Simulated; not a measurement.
## SrSi: geometry relaxation (part 1 of 2)

SrSi (8 atoms in the cell), computed with DFT r2SCAN, scalar-relativistic, plane waves, PAW, no spin polarisation.

The structure derives from an entry of the Crystallography Open Database. It belongs to a series of runs on one base structure; here: equal strain along all axes, cell held, atoms relaxed: +4.5 %. Figures and captions count atoms from 1; the log counts them from 0 in places.

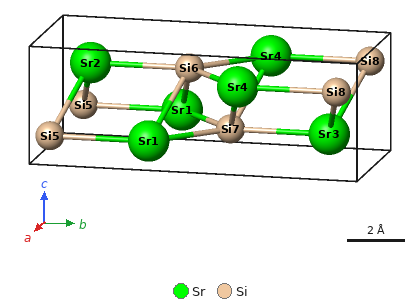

Figure 1. The structure as given in the input (ball-and-stick view of the cell of the calculation, seen slightly off an axis; atoms are numbered from 1 in the order of the input). An atom can appear more than once, as a periodic image.

Input file
```yaml
crystal:
  lattice:
    - [5.0461855286, 0.0, 0.0]
    - [0.0, 11.8221201895, 0.0]
    - [0.0, 0.0, 4.2356643388]
  atoms:
    - { symbol: Sr, position: [0.0, 0.3641197129, 0.25] }
    - { symbol: Sr, position: [0.5, 0.1358802871, 0.75] }
    - { symbol: Sr, position: [0.5, 0.8641197129, 0.25] }
    - { symbol: Sr, position: [0.0, 0.6358802871, 0.75] }
    - { symbol: Si, position: [0.0, 0.062690238, 0.25] }
    - { symbol: Si, position: [0.5, 0.437309762, 0.75] }
    - { symbol: Si, position: [0.5, 0.562690238, 0.25] }
    - { symbol: Si, position: [0.0, 0.937309762, 0.75] }
basis:
  ecutwfc: 500
kpoints:
  mp_grid: { grid: [8, 4, 10] }
hamiltonian:
  xc: r2scan
scf:
  occupations: { method: gaussian, width: 0.1 }
output:
  forces: true
  stress: true
  eigenvalues: true
  write_density: true
  write_potential: true
  elf: true
  volumetric_format: npy
relax:
  adjacent_minimum: "off"
  f_tol: 0.008
  max_steps: 40
```

Hardware: 1 thread of Oxide Virtual Turin-like (Zen 5), 32 GiB of memory available, shared host.

Launch command:
```bash
dft run input.yaml --threads 1 --pin off --max-ram 2560MiB --backend cpu --events-out ev --progress --plain --runs-dir out
```

What the program printed
```
Warning: output.stress: scf.convergence.dr2_threshold = 6.4e-8 eV (the default of a walk held to its f_tol) is looser than the 8e-10 eV advised for a printed stress (1e-10 eV for each atom of the cell: 8). What an SCF threshold leaves in a stress goes as its square root, and in the free energy as the threshold itself, and one threshold admits the most on a small cell: of the crystals measured, under no hybrid functional and no lock of the moments, on runs that ended without the residual-converged pass, on stresses that held no estimate of that error, the worst erred by over 100 MPa in a component at 1e-7 eV an atom and by under 5 at 1e-10. Every solve of this run answers to scf.convergence.dr2_threshold, and the tensor of one is reported: a single SCF on the reported geometry and on this run's grids (its basis.xc_grid and basis.ecutrho_ratio typed), with scf.convergence.dr2_threshold at 8e-10 eV or tighter, prints it and tightens no other solve. Else set scf.convergence.dr2_threshold to 8e-10 eV or tighter. The threshold is an SCF's pass mark: one that does not reach it within its budget of iterations ends unconverged, or closes short of it on a stop that the run arms, and scf.convergence.dr2_threshold's page says what that costs each kind of run
Engine: dft, x86_64-unknown-linux-gnu
Pseudopotentials: kind: paw
Pseudopotential: Sr, paw, valence charge 10, recommended cutoff 500 eV (meta_gga), Sr.paw
Pseudopotential: Si, paw, valence charge 4, recommended cutoff 500 eV (meta_gga), Si.paw
Functional definition: r2SCAN
  parameter k0 = 0.174
  parameter k1 = 0.065
  parameter a1 = 4.9479
  exchange = r2scan_x(k0 = k0, k1 = k1, a1 = a1)
  correlation = r2scan_c
Crystal: 8 atoms, lattice volume = 252.685 Å³
Basis set: ecut = 500 eV, 6391 PW (Γ), exchange–correlation on 160×360×128 points (64 copies of the dense FFT grid, shifted against one another)
Bands: 36, of which v1, the nominal top of the filled ones, is band 28 counted from 1 (27 counted from 0)
Symmetry: 16 space group operations
Space group: Cmcm (ITA 63), of the structure as read, at distance tolerance 6.3e-5 Å
k-points: 90 of 320
Non-local potential: Sr, projectors of the file, l = 0: 3, l = 1: 2, l = 2: 2
Non-local potential: Si, projectors of the file, l = 0: 2, l = 1: 2, l = 2: 2
PAW form: soft (Blöchl's): semilocal exchange-correlation on the pseudo side does not see the compensation charge
PAW frozen core: Sr, regenerated for the run's functional (the file was generated under x = pbe(κ = 0.804, μ = 0.2195149727645171), c = pbe(β = 0.06672455060314922))
PAW frozen core: Si, regenerated for the run's functional (the file was generated under x = pbe(κ = 0.804, μ = 0.2195149727645171), c = pbe(β = 0.06672455060314922))
PAW one-centre angular grid: Sr, 302 points (default); XC on 160 Gauss nodes
PAW one-centre angular grid: Si, 302 points (default); XC on 160 Gauss nodes
Initial density: superposition of atomic densities (neutral atoms: chi_scale 0, normalization atom), corrected by the library's trained network
Initial wavefunctions: pseudopotential atomic-orbital guess
Functional: x = r2scan, c = r2scan; τ floored in thin density (d = 2e-4 eV/Å³)
SCF iter   1: F=—  HF=-16780.454643 eV  |F-HF|=—  |Δ(HF+E_count)|=         —  Δρ=4.01e-3  dr2=4.85e-2  dr2_τ=2.65e-2  ethr=1.77e-3  ⟨swp⟩=11.6  Hψ=19879  notcnv=0
preconditioner: auto → Kerker (q_TF=auto, 2.122 Å⁻¹)  [metal: Δε(μ)=0.018 eV  Ē_g=5.569 eV  σ=0.100 eV  W_gap=0.10  n_scr=42 (ndim 8)  ℏωp=11.4 eV  f_vac=0.000  D(μ)=2.04/eV (n_scr^D=4)]
SCF iter   2: F=—  HF=-16780.621777 eV  |F-HF|=—  |Δ(HF+E_count)|=   1.67e-1  Δρ=2.84e-3  dr2=2.65e-2  dr2_τ=3.04e-4  ethr=8.66e-5  ⟨swp⟩=2.0  Hψ=6628  notcnv=0  defer=205
SCF iter   3: F=—  HF=-16780.620224 eV  |F-HF|=—  |Δ(HF+E_count)|=   1.55e-3  Δρ=5.24e-4  dr2=9.90e-4  dr2_τ=1.39e-4  ethr=4.74e-5  ⟨swp⟩=2.8  Hψ=5068  notcnv=0  defer=205
SCF iter   4: F=—  HF=-16780.621142 eV  |F-HF|=—  |Δ(HF+E_count)|=   9.18e-4  Δρ=2.58e-4  dr2=3.34e-4  dr2_τ=4.97e-6  ethr=1.77e-6  ⟨swp⟩=2.9  Hψ=5645  notcnv=0  defer=205
SCF iter   5: F=—  HF=-16780.621270 eV  |F-HF|=—  |Δ(HF+E_count)|=   1.28e-4  Δρ=7.73e-5  dr2=3.03e-5  dr2_τ=9.74e-7  ethr=5.96e-7  ⟨swp⟩=2.5  Hψ=4759  notcnv=0  defer=205
SCF iter   6: F=—  HF=-16780.621280 eV  |F-HF|=—  |Δ(HF+E_count)|=   1.05e-5  Δρ=2.16e-5  dr2=3.65e-6  dr2_τ=5.27e-8  ethr=5.40e-8  ⟨swp⟩=2.1  Hψ=4035  notcnv=0  defer=205
SCF iter   7: F=-16780.621281 eV  HF=-16780.621281 eV  |F-HF|=3.81e-8  |Δ(HF+E_count)|=   9.90e-7  Δρ=5.69e-6  dr2=1.02e-7  dr2_τ=5.86e-9  ethr=2.86e-9  ⟨swp⟩=19.3  Hψ=31613  notcnv=0
SCF 1 converged in 7 iterations: F = -16780.621281 eV  dr2 = 1.02e-7
  greatest PAW one-centre occupation: 0.988 electrons in one spin orbital (limit 2), on the Sr atom at site 3 (counted from 0), in its partial waves of l = 0
relax step   1: F+E_penalty+E_count = -16780.62128108 eV  Δ(F+E_penalty+E_count) = +0.000e0 eV  max|allowed force component| = 7.139e-2 eV/Å  Δτ_max = 0.0000 Å  (7 SCF iters, dr2 threshold 1.60e-6 eV, accepted)
Initial density: handed on by an earlier stage of this run
Initial wavefunctions: those handed on with the density
iter 1 solved again at ethr=4.81e-6 eV; its pass at ethr=3.10e-3 eV (dr2=2.69e-3 eV) is discarded
SCF iter   1: F=—  HF=-16780.606633 eV  |F-HF|=—  |Δ(HF+E_count)|=         —  Δρ=6.74e-4  dr2=3.46e-3  dr2_τ=3.52e-2  ethr=4.81e-6  ⟨swp⟩=3.0  Hψ=11047  notcnv=0  defer=194
preconditioner: auto → Kerker (q_TF=auto, 2.122 Å⁻¹)  [metal: Δε(μ)=0.049 eV  Ē_g=5.569 eV  σ=0.100 eV  W_gap=0.27  n_scr=42 (ndim 8)  ℏωp=11.4 eV  f_vac=0.000  D(μ)=1.94/eV (n_scr^D=4)]
SCF iter   2: F=—  HF=-16780.625255 eV  |F-HF|=—  |Δ(HF+E_count)|=   1.86e-2  Δρ=4.39e-4  dr2=2.05e-3  dr2_τ=1.31e-5  ethr=4.81e-6  ⟨swp⟩=2.0  Hψ=5824  notcnv=0  defer=194
SCF iter   3: F=—  HF=-16780.624531 eV  |F-HF|=—  |Δ(HF+E_count)|=   7.24e-4  Δρ=1.51e-4  dr2=5.07e-5  dr2_τ=2.21e-5  ethr=3.65e-6  ⟨swp⟩=2.1  Hψ=5057  notcnv=0  defer=194
SCF iter   4: F=—  HF=-16780.624757 eV  |F-HF|=—  |Δ(HF+E_count)|=   2.26e-4  Δρ=5.43e-5  dr2=1.68e-5  dr2_τ=6.28e-7  ethr=9.05e-8  ⟨swp⟩=2.0  Hψ=5608  notcnv=0  defer=194
SCF iter   5: F=—  HF=-16780.624757 eV  |F-HF|=—  |Δ(HF+E_count)|=   7.71e-8  Δρ=1.70e-5  dr2=2.41e-6  dr2_τ=3.35e-8  ethr=3.00e-8  ⟨swp⟩=2.4  Hψ=4069  notcnv=0  defer=194
SCF iter   6: F=-16780.624757 eV  HF=-16780.624757 eV  |F-HF|=6.72e-9  |Δ(HF+E_count)|=   4.77e-8  Δρ=5.02e-6  dr2=2.31e-7  dr2_τ=1.22e-8  ethr=5.69e-10  ⟨swp⟩=16.9  Hψ=30069  notcnv=0
SCF 2 converged in 6 iterations: F = -16780.624757 eV  dr2 = 2.31e-7
relax step   2: F+E_penalty+E_count = -16780.62475668 eV  Δ(F+E_penalty+E_count) = -3.476e-3 eV  max|allowed force component| = 1.031e-2 eV/Å  Δτ_max = 0.0161 Å  (6 SCF iters, dr2 threshold 3.19e-7 eV, accepted)
SCF iter   1: F=—  HF=-16780.624696 eV  |F-HF|=—  |Δ(HF+E_count)|=         —  Δρ=5.11e-5  dr2=2.63e-5  dr2_τ=1.45e-4  ethr=5.61e-7  ⟨swp⟩=2.6  Hψ=5945  notcnv=0
preconditioner: auto → Kerker (q_TF=auto, 2.122 Å⁻¹)  [metal: Δε(μ)=0.040 eV  Ē_g=5.563 eV  σ=0.100 eV  W_gap=0.22  n_scr=42 (ndim 8)  ℏωp=11.4 eV  f_vac=0.000  D(μ)=1.97/eV (n_scr^D=4)]
SCF iter   2: F=—  HF=-16780.624792 eV  |F-HF|=—  |Δ(HF+E_count)|=   9.59e-5  Δρ=3.58e-5  dr2=1.56e-5  dr2_τ=5.15e-8  ethr=4.69e-8  ⟨swp⟩=2.0  Hψ=6504  notcnv=0
SCF iter   3: F=—  HF=-16780.624787 eV  |F-HF|=—  |Δ(HF+E_count)|=   5.10e-6  Δρ=1.75e-5  dr2=9.43e-7  dr2_τ=1.40e-7  ethr=2.78e-8  ⟨swp⟩=2.1  Hψ=5156  notcnv=0
SCF iter   4: F=—  HF=-16780.624789 eV  |F-HF|=—  |Δ(HF+E_count)|=   1.50e-6  Δρ=3.86e-6  dr2=1.43e-7  dr2_τ=1.02e-9  ethr=1.68e-9  ⟨swp⟩=2.0  Hψ=5251  notcnv=0
SCF iter   5: F=-16780.624789 eV  HF=-16780.624789 eV  |F-HF|=6.80e-9  |Δ(HF+E_count)|=   1.21e-8  Δρ=1.26e-6  dr2=1.93e-8  dr2_τ=2.58e-10  ethr=1.14e-10  ⟨swp⟩=14.9  Hψ=25327  notcnv=0
SCF 3 converged in 5 iterations: F = -16780.624789 eV  dr2 = 1.93e-8
relax step   3: F+E_penalty+E_count = -16780.62478856 eV  Δ(F+E_penalty+E_count) = -3.188e-5 eV  max|allowed force component| = 1.163e-3 eV/Å  Δτ_max = 0.0013 Å  (5 SCF iters, accepted)
iter 1 solved again at ethr=3.45e-11 eV; its pass at ethr=3.10e-3 eV (dr2=1.93e-8 eV) is discarded
SCF iter   1: F=—  HF=-16780.624789 eV  |F-HF|=—  |Δ(HF+E_count)|=         —  Δρ=1.26e-6  dr2=1.93e-8  dr2_τ=2.58e-10  ethr=3.45e-11  ⟨swp⟩=1.0  Hψ=12294  notcnv=0
preconditioner: auto → Kerker (q_TF=auto, 2.122 Å⁻¹)  [metal: Δε(μ)=0.039 eV  Ē_g=5.563 eV  σ=0.100 eV  W_gap=0.22  n_scr=42 (ndim 8)  ℏωp=11.4 eV  f_vac=0.000  D(μ)=1.97/eV (n_scr^D=4)]
SCF iter   2: F=-16780.624789 eV  HF=-16780.624789 eV  |F-HF|=4.90e-9  |Δ(HF+E_count)|=   1.34e-9  Δρ=9.72e-7  dr2=1.17e-8  dr2_τ=4.94e-11  ethr=3.45e-11  ⟨swp⟩=8.1  Hψ=18819  notcnv=0
SCF 4 converged in 2 iterations: F = -16780.624789 eV  dr2 = 1.17e-8
```

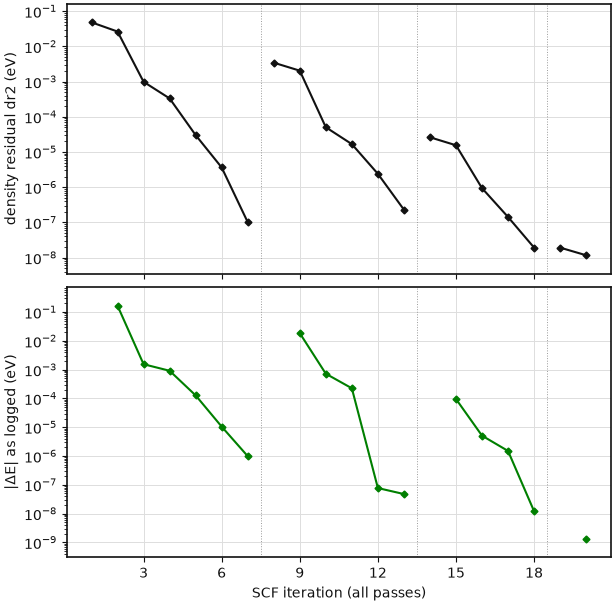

Figure 2. Convergence of the self-consistent field: density residual dr2 and size of the energy change against the SCF iteration. Dotted lines part the SCF passes that the log prints in full.

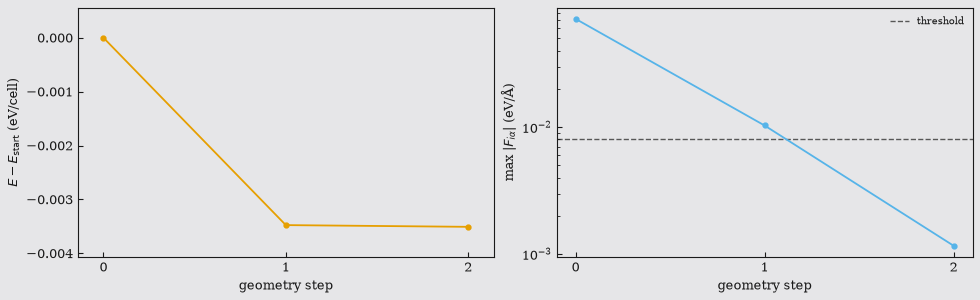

Figure 3. Progress of the relaxation, step by step (the first geometry is step 0 here and step 1 in the log).

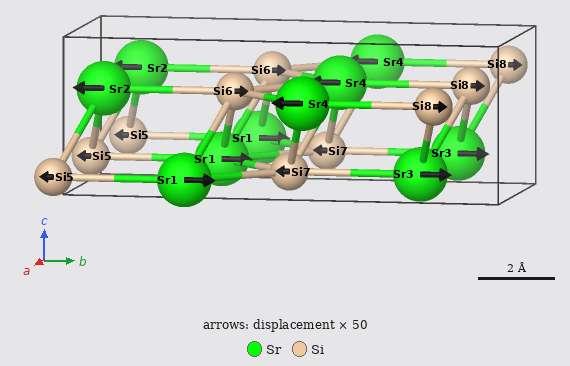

Figure 4. The starting structure with the displacements as black arrows, magnified 50 times (ball-and-stick view of the cell of the calculation, repeated 2 × 1 × 1, seen slightly off an axis). The largest moves, 0.017 Å, are those of Sr1, Sr2, Sr3 and Sr4. Largest moves by element: Sr 0.017 Å, Si 0.008 Å. The cell doesn't change. Distances before and after: Sr1–Si5 3.564 → 3.588 Å, Sr1–Si7 3.446 → 3.429 Å. The space group stays Cmcm (No. 63). Over 2 geometry steps the energy falls by 3.5 meV per cell of the calculation. The largest force component goes from 0.071 to 0.0012 eV/Å. (Atoms are counted from 1 in the order of the input.)

Time and hardware: the r2SCAN relaxation behind this (8 atoms in its input) needed 3.3 min of wall time on one thread of virtual AMD Turin (Zen 5). The machine was shared, so the time is rough. The program was a development build.
